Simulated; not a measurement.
# Which axis? Three views of Pt₃Sb₂

Pt₃Sb₂ in the orthorhombic space group Ibam; a = 6.464 Å, b = 10.993 Å and c = 5.323 Å. Cell and atoms were relaxed with PBEsol.

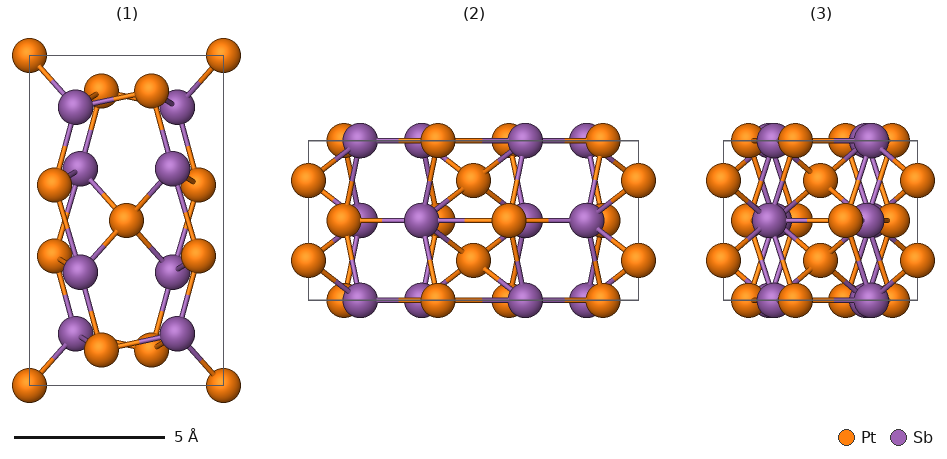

## Read from the plot

1. Panel (1) looks down which axis?
2. Panel (2) looks down which axis?
3. Panel (3) looks down which axis?

## Answers

1. Down c: its outline is spanned by a and b (6.46 by 10.99 Å), which the scale bar confirms.
2. Down a: its outline is spanned by b and c (10.99 by 5.32 Å), which the scale bar confirms.
3. Down b: its outline is spanned by a and c (6.46 by 5.32 Å), which the scale bar confirms.

Atoms that lie behind one another merge in such a view: the 34 balls drawn show at 30 places down a, 30 places down b and 21 places down c.

The run says nothing on whether this crystal structure is the stable one.

Measured cost: 4.1 min on 4 threads of Arm Neoverse V1, shared host (cell relaxation, PBEsol, Sb2Pt3, 10 atoms, k-mesh 9×9×9, cutoff 420 eV).
